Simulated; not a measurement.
# Band structures of CsSnBr₃ and CsPbBr₃

CsSnBr₃ and CsPbBr₃ in one structure type (Pm3̄m), both from a PBE calculation by the program. They differ in one element alone, Sn and Pb, which stand in one column of the periodic table. Each panel has its zero at its own valence-band top.

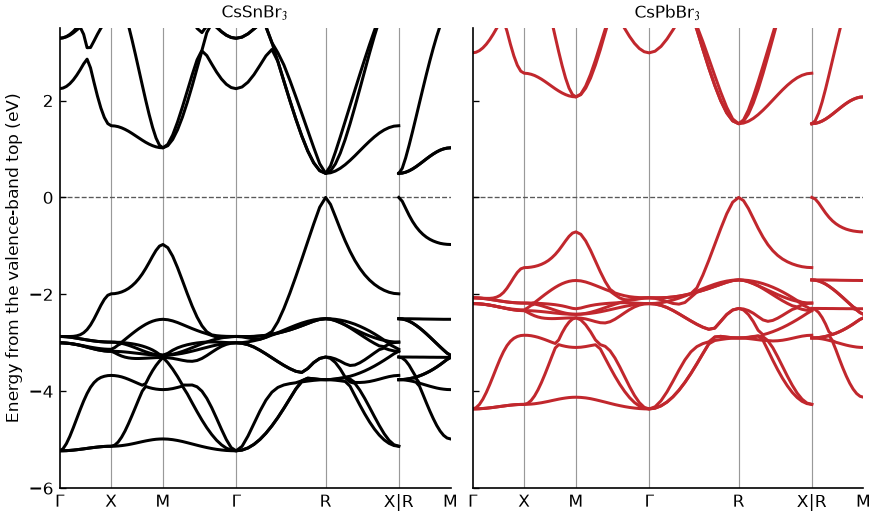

| compound | a (Å) | gap on the path (eV) | kind | valence top | conduction bottom |
| --- | --- | --- | --- | --- | --- |
| CsSnBr₃ | 5.84 | 0.50 | direct | R | R |
| CsPbBr₃ | 5.87 | 1.52 | direct | R | R |

From CsSnBr₃ to CsPbBr₃ the gap rises, from 0.50 to 1.52 eV. Both gaps are direct on this path. Spin–orbit coupling is left out, which matters most for the heaviest of them.

Run times and hardware (SCF, bands and DOS, PBE, 5 atoms, k-mesh 4×4×4, cutoff 420 eV, dense mesh 8×8×8), all on 2 threads of Arm Neoverse V2, shared host:

| formula | wall time |
| --- | --- |
| CsSnBr3 | 19 s |
| CsPbBr3 | 18 s |
